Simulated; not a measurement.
# Angle-resolved view of the (110) face of MoSi2 (12-atom slab)

How far below the vacuum do the levels of the (110) face of MoSi2 (12-atom slab) lie, and where along the normal do they sit?

Program: an electronic-structure code. Level of theory: DFT, PBE, plane-wave PAW, default files, scalar-relativistic. Results are calculated unless marked as measured.

The database entry behind the starting cell is an old determination (1927), so it need not match the best structure at ambient conditions.

## (1) The starting structure

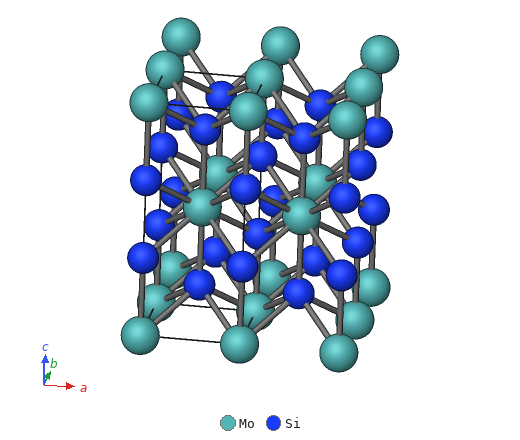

The starting structure, seen slightly off an axis (molybdenum teal, silicon blue). 2×2×1 cells are drawn. This picture shows the conventional cell, with its axes. Some periodic images of atoms are drawn too.

## (2) The crystal that the slab is cut from

The crystal itself, as given and without relaxation, is the reference for what the surface changes.

Contents of input.yaml:

```yaml
crystal:
  lattice:
    - [-1.6, 1.6, 3.9305]
    - [1.6, -1.6, 3.9305]
    - [1.6, 1.6, -3.9305]
  atoms:
    - { symbol: Mo, position: [0.0, 0.0, 0.0] }
    - { symbol: Si, position: [0.667, 0.667, 0.0] }
    - { symbol: Si, position: [0.333, 0.333, 0.0] }
kpoints:
  mp_grid: { grid: [18, 18, 18] }
scf:
  occupations: { method: fermi_dirac, width: 0.05 }
  n_extra_bands: 12
hamiltonian:
  xc: pbe
  pseudopotentials: { kind: paw }
output:
  forces: true
  stress: true
  dos:
    projected: true
    de: 0.05
    e_range: [-30, 12]
    nscf_kmesh: { grid: [24, 24, 24] }
```

Command:

```sh
dft run input.yaml --threads 8 --pin off --max-ram 24576MiB --backend cpu --events-out ev --progress --plain --runs-dir out
```

Numbers of over 12 decimals in the logs are rounded to 6 here.

The program printed:

```text
basis.fft_grid_basis auto: the FFT boxes are laid along the combinations [[1, 0, 1], [0, 1, 1], [0, 0, 1]] of the cell's own vectors, 3.200, 3.200 and 4.535 Å long. The dense box has 24×24×32 points. Along the cell's own vectors, as sized, it would have 32×32×32, 1.78 times as many. Of the 16 symmetry operations that the crystal satisfies within crystal.symmetry.tolerance (time reversal apart; of a slab, those that k [...]
scf.n_extra_bands = 12 over 11 filled bands (N_el = 22.0): the run solves 23 bands
Engine: dft, aarch64-unknown-linux-gnu
Pseudopotentials: kind: paw
Pseudopotential: Mo, paw, valence charge 14, recommended cutoff 420 eV (normal), Mo.paw
Pseudopotential: Si, paw, valence charge 4, recommended cutoff 420 eV (normal), Si.paw
Functional definition: PBE
  parameter kappa = 0.804
  parameter beta = 0.066725
  exchange = pbe_x(kappa = kappa, mu = beta*pi^2/3)
  correlation = pbe_c(beta = beta)
Crystal: 3 atoms, lattice volume = 40.248 Å³
Basis set: ecut = 420 eV, 769 PW (Γ), FFT grids on a1+a3, a2+a3, a3, exchange–correlation on 48×48×64 points (8 copies of the dense FFT grid, shifted against one another)
Bands: 23, of which v1, the nominal top of the filled ones, is band 11 counted from 1 (10 counted from 0)
Symmetry: 16 space group operations
Space group: I4/mmm (ITA 139), of the structure as read, at distance tolerance 3.4e-5 Å
k-points: 480 of 5832
Non-local potential: Mo, projectors of the file, l = 0: 3, l = 1: 2, l = 2: 2, l = 3: 1
Non-local potential: Si, projectors of the file, l = 0: 2, l = 1: 2, l = 2: 2
PAW form: soft (Blöchl's): semilocal exchange-correlation on the pseudo side does not see the compensation charge
PAW one-centre angular grid: Mo, 590 points (default); XC on 64 Gauss nodes
PAW one-centre angular grid: Si, 110 points (default); XC on 64 Gauss nodes
Initial density: superposition of atomic densities (neutral atoms: chi_scale 0, normalization atom), corrected by the library's trained network
Initial wavefunctions: pseudopotential atomic-orbital guess
Functional: x = pbe(κ = 0.804, μ = 0.219515), c = pbe(β = 0.066725)
SCF iter   1: F=—  HF=-6229.119959 eV  |F-HF|=—  |Δ(HF+E_count)|=         —  Δρ=4.76e-3  dr2=8.42e-3  ethr=1.77e-3  ⟨swp⟩=5.1  Hψ=56751  notcnv=0  defer=168
preconditioner: auto → Kerker (q_TF=auto, 2.467 Å⁻¹)  [metal: Δε(μ)=0.066 eV  Ē_g=12.590 eV  σ=0.050 eV  W_gap=0.31  n_scr=10 (ndim 8)  ℏωp=21.9 eV  f_vac=0.000  D(μ)=0.22/eV (n_scr^D=0)]
SCF iter   2: F=—  HF=-6229.118720 eV  |F-HF|=—  |Δ(HF+E_count)|=   1.24e-3  Δρ=2.67e-3  dr2=3.43e-3  ethr=3.83e-5  ⟨swp⟩=1.0  Hψ=14880  notcnv=0  defer=1523
SCF iter   3: F=—  HF=-6229.118038 eV  |F-HF|=—  |Δ(HF+E_count)|=   6.82e-4  Δρ=2.94e-4  dr2=2.90e-5  ethr=1.56e-5  ⟨swp⟩=2.3  Hψ=13597  notcnv=0  defer=1523
SCF iter   4: F=—  HF=-6229.118021 eV  |F-HF|=—  |Δ(HF+E_count)|=   1.63e-5  Δρ=6.97e-5  dr2=2.86e-6  ethr=1.32e-7  ⟨swp⟩=2.5  Hψ=14266  notcnv=0  defer=1523
iter 5 did not close the SCF: its close was put off for the readings that it lacked (scf_convergence_deferred on its scf_iter line)
SCF iter   5: F=-6229.118021 eV  HF=-6229.118021 eV  |F-HF|=5.78e-9  |Δ(HF+E_count)|=   5.84e-7  Δρ=1.39e-5  dr2=5.26e-8  ethr=1.30e-8  ⟨swp⟩=2.1  Hψ=11126  notcnv=0  defer=1523
SCF iter   6: F=-6229.118021 eV  HF=-6229.118021 eV  |F-HF|=1.04e-10  |Δ(HF+E_count)|=   3.83e-9  Δρ=1.78e-6  dr2=7.94e-10  ethr=2.39e-10  ⟨swp⟩=6.6  Hψ=47850  notcnv=0
SCF 1 converged in 6 iterations: F = -6229.118021 eV  dr2 = 7.94e-10
  greatest PAW one-centre occupation: 0.998 electrons in one spin orbital (limit 2), on the Mo atom at site 0 (counted from 0), in its partial waves of l = 0
NSCF: frozen V_eff on 1063 k-points
SCF converged after 6 iterations
Free energy (F): -6229.118021 eV
Harris-Foulkes:  -6229.118021 eV  (|F-HF|=1.04e-10)
Internal energy: -6229.116042 eV  (E = F + TS)
E sigma→0 (E₀):  -6229.117031 eV
Entropy (-TS):   -0.001979 eV (-0.660 meV/atom)
Fermi energy:    15.981801 eV
--- Per-component energies (eV) ---
  E_band       = -46.625529
  E_kinetic    = 531.231445
  E_local      = -1147.703203  (includes V_loc(G=0)·N_el)
  E_nonlocal   = 192.662403
  E_hartree    = 427.480464
  E_xc         = -298.470888
  E_vxc        = -328.821097  (∫ρ·V_xc dr)
  E_paw        = -4226.794185  (= ΣΔE_a)
  E_vpaw       = -148.956265  (= ΣTr[D̂ρ^β])
  E_aug_tail   = 0.000041  (compensation charges beyond the density's cutoff)
  E_ewald      = -1707.522119
  E_smearing   = -0.001979  (= −TS)
  E_closure    = -0.000000  (closes the sum)
  Σ components = -6229.118021   (vs F -6229.118021, Δ=0.00e0)
--- Forces (eV/Å), atoms counted from 1 ---
  atom   1  Mo     0.00000000     0.00000000     0.00000000
  atom   2  Si    -0.00000000    -0.00000000    -0.28389735
  atom   3  Si     0.00000000    -0.00000000     0.28389735
  max |Σ_I F_I| component: 5.55e-17 eV/Å
--- Stress (GPa, compression-positive) ---
        2.643455      -0.000000       0.000000
       -0.000000       2.643455       0.000000
        0.000000       0.000000       1.418988
  P = ⅓ Tr σ = 2.2353 GPa (22.353 kbar)
--- Band table (eV; the first three rows and the last of 480) ---
  k-point 0: bands = [... 7 lower, 12.9673, 13.3267, 13.3267, 16.3955, 19.0615, 19.0962, 19.6215, 19.6215, ... 8 higher]
  k-point 1: bands = [... 7 lower, 12.9948, 13.0754, 13.7287, 16.0363, 18.7461, 19.2883, 19.4445, 19.6643, ... 8 higher]
  k-point 2: bands = [... 7 lower, 12.4698, 13.0804, 14.2762, 15.1698, 18.3066, 19.3478, 19.5698, 19.7632, ... 8 higher]
  k-point 479: bands = [... 7 lower, 13.6996, 15.3969, 15.3969, 15.4587, 15.4587, 16.5299, 20.6026, 21.1417, ... 8 higher]
```

Wall time 12 s (8 threads of Arm Neoverse N1, shared host); peak memory 0.7 GiB.

Numbers from this step:

- free energy: -6229.1180 eV
- energy at zero smearing: -6229.1170 eV
- smearing term TS: 0.001979 eV
- Fermi energy: 15.98 eV
- symmetry operations: 16
- pressure: 2.235 GPa
- zero of energy: Fermi level
- share of occupied states in no projected shell: 0.0149 of the occupied states in the window
- DOS at the Fermi level: 0.2597 states/eV/cell

The DOS has structure finer than the step of the table below, so its rows give means over 2 eV, whole bins alone (the curve runs from -14.9 to 11.3 eV). Peaks (eV: height): total -2.1: 4.66, 2.2: 2.85, 3.5: 2.38, 11.1: 1.85; Mo 4d -2.2: 2.61, 2.2: 1.74, 3.5: 0.796; Si 3p -6.0: 0.941, -2.1: 1.75, 4.4: 0.805; Si 3s -9.0: 0.605, -8.5: 0.514, 2.4: 0.476, 3.5: 0.316; Mo 5s 3.3: 0.247, 4.2: 0.225, 8.5: 0.190, 11.1: 0.133.

* holds the states left over by the projection beside any projected weight of its own. DOS against E, zero at the Fermi level; means over each step; values in states/eV/cell:

| E (eV) | total | Mo 4d | Si 3p | Si 3s | Mo 5s | Mo 5p* |
| --- | --- | --- | --- | --- | --- | --- |
| -12 | 0.370 | 0.0120 | 0.0904 | 0.190 | 0.0709 | 0.00594 |
| -10 | 0.673 | 0.0973 | 0.206 | 0.323 | 0.0335 | 0.0128 |
| -8 | 0.750 | 0.175 | 0.245 | 0.298 | 0.0191 | 0.0120 |
| -6 | 0.955 | 0.244 | 0.583 | 0.0821 | 0.0322 | 0.0141 |
| -4 | 1.22 | 0.527 | 0.476 | 0.143 | 0.0445 | 0.0294 |
| -2 | 2.66 | 1.51 | 0.945 | 0.105 | 0.0181 | 0.0806 |
| 0 | 0.650 | 0.454 | 0.130 | 0.0443 | 0.00236 | 0.0194 |
| 2 | 1.79 | 0.939 | 0.463 | 0.269 | 0.0321 | 0.0885 |
| 4 | 1.91 | 0.519 | 0.652 | 0.237 | 0.184 | 0.322 |
| 6 | 1.59 | 0.247 | 0.712 | 0.132 | 0.0839 | 0.419 |
| 8 | 1.44 | 0.121 | 0.600 | 0.0608 | 0.105 | 0.553 |
| 10 | 1.52 | 0.0701 | 0.369 | 0.0256 | 0.101 | 0.955 |

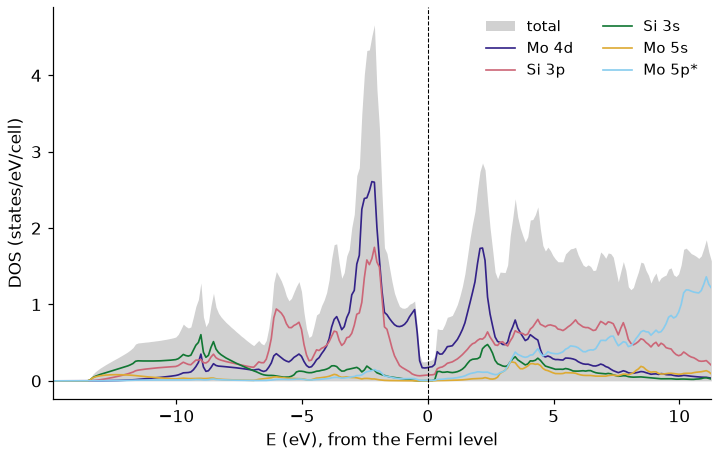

DOS, plotted against E.

This run's widths, added to any smearing of the DOS itself: Gaussian 0.6 eV, Lorentzian 0.05 eV. The intensity by binding energy, zero at the Fermi level; values in % of the maximum within 13 eV:

| binding energy (eV) | 21.2 eV | 60 eV | 1253.6 eV | 1486.7 eV | 5950 eV |
| --- | --- | --- | --- | --- | --- |
| 0 | 6.73 | 5.67 | 6.36 | 6.35 | 5.85 |
| 2 | 81.9 | 84.3 | 82.2 | 82.1 | 81.4 |
| 4 | 24.4 | 29.6 | 28.2 | 28.6 | 37.9 |
| 6 | 13.6 | 24.0 | 16.8 | 16.9 | 21.2 |
| 8 | 8.94 | 16.9 | 16.2 | 17.0 | 33.3 |
| 10 | 4.17 | 12.4 | 11.6 | 12.4 | 29.6 |
| 12 | - | 6.16 | 6.20 | 6.84 | 21.6 |
| 14 | - | 0.0936 | 0.101 | 0.110 | 0.325 |

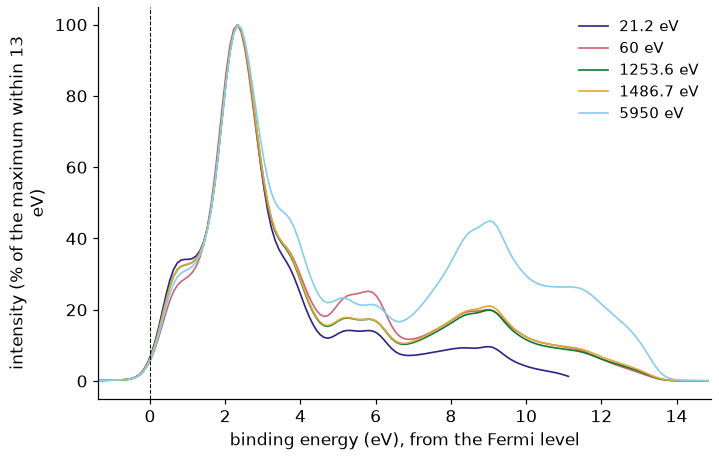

Intensity against binding energy.

Maxima picked by a test of local sharpness, so broad peaks and shoulders can be missing; peaks within 0.45 eV of a curve's cut are left out. Valence peaks, by row:

| photon energy (eV) | binding energy (eV) | height (% of the maximum within 13 eV) | main shell | its share (%) |
| --- | --- | --- | --- | --- |
| 21.2 | 9 | 9.651 | Mo 4d | 90.6 |
| 21.2 | 2.35 | 100 | Mo 4d | 97.86 |
| 60 | 9 | 20.04 | Si 3s | 43.96 |
| 60 | 5.8 | 25.2 | Si 3p | 56.71 |
| 60 | 2.3 | 100 | Mo 4d | 71.42 |
| 1254 | 9 | 19.92 | Si 3s | 52.26 |
| 1254 | 5.25 | 17.69 | Mo 4d | 68.11 |
| 1254 | 2.35 | 100 | Mo 4d | 89.71 |
| 1487 | 9 | 21.06 | Si 3s | 54.89 |
| 1487 | 5.25 | 17.84 | Mo 4d | 67.42 |
| 1487 | 2.35 | 100 | Mo 4d | 89.51 |
| 5950 | 9.05 | 44.94 | Si 3s | 76.73 |
| 5950 | 5.15 | 23.33 | Mo 4d | 45.69 |
| 5950 | 2.35 | 100 | Mo 4d | 80.2 |

The spectra weight each projected shell by its atomic cross section (Dirac–Hartree–Slater) and angular factor, for unpolarised light with the analyser at 60° from the beam. Broadening, on top of any smearing of the DOS itself: a Gaussian of 0.6 eV and a Lorentzian of 0.05 eV plus 0 times the binding energy (full widths), Fermi edge at 20 K. Curves are cut 10 eV under the photon energy, above any shell that the free atom's threshold puts out of reach, or at the lower edge of the window: 11.2 eV at 21.2 eV, 14.9 eV at 60 eV, 14.9 eV at 1253.6 eV, 14.9 eV at 1486.7 eV and 14.9 eV at 5950 eV. Dipole terms alone, which is rough above 3 keV; no background, satellites or final-state effects.

How the area divides among the shells (%):

| shell | 21.2 eV | 60 eV | 1253.6 eV | 1486.7 eV | 5950 eV |
| --- | --- | --- | --- | --- | --- |
| Mo 5s | 0.0 | 0.5 | 1.3 | 1.6 | 7.3 |
| Mo 4d | 96.4 | 56.4 | 73.3 | 71.9 | 46.3 |
| Si 3s | 0.9 | 14.5 | 17.8 | 19.4 | 41.5 |
| Si 3p | 2.6 | 28.6 | 7.3 | 6.8 | 3.9 |

Cross sections used, in Mb an electron:

| shell | 21.2 eV | 60 eV | 1253.6 eV | 1486.7 eV | 5950 eV |
| --- | --- | --- | --- | --- | --- |
| Mo 5s | 0.022 | 0.023 | 2.9e-4 | 2.2e-4 | 1.5e-5 |
| Mo 4d | 5.0 | 0.24 | 0.0014 | 8.4e-4 | 8.0e-6 |
| Si 3s | 0.13 | 0.15 | 7.8e-4 | 5.3e-4 | 1.6e-5 |
| Si 3p | 0.15 | 0.13 | 1.5e-4 | 8.8e-5 | 7.5e-7 |

The DOS rests on a finite mesh, so a small value at the Fermi level is uncertain. At the Fermi level the DOS is 0.26 states/eV a cell, and on the broadened curves Mo 4d holds 67 % of the total there.

[end of part 1 of 3]

[Logs are printed without paths, hosts, clocks, repeated set-up lines and the standing remarks that a program may print on its own settings, such as how far it seeks lower states.]

[Hosts, paths, dates, database ids (printed as entryN), source tags and the programs' standing remarks are cut or masked in the printed files.]

[Maps of the electrostatic potential energy from the program leave out the sawtooth potential of an applied field or a dipole correction, so their vacuum need not be flat; work functions include it.]
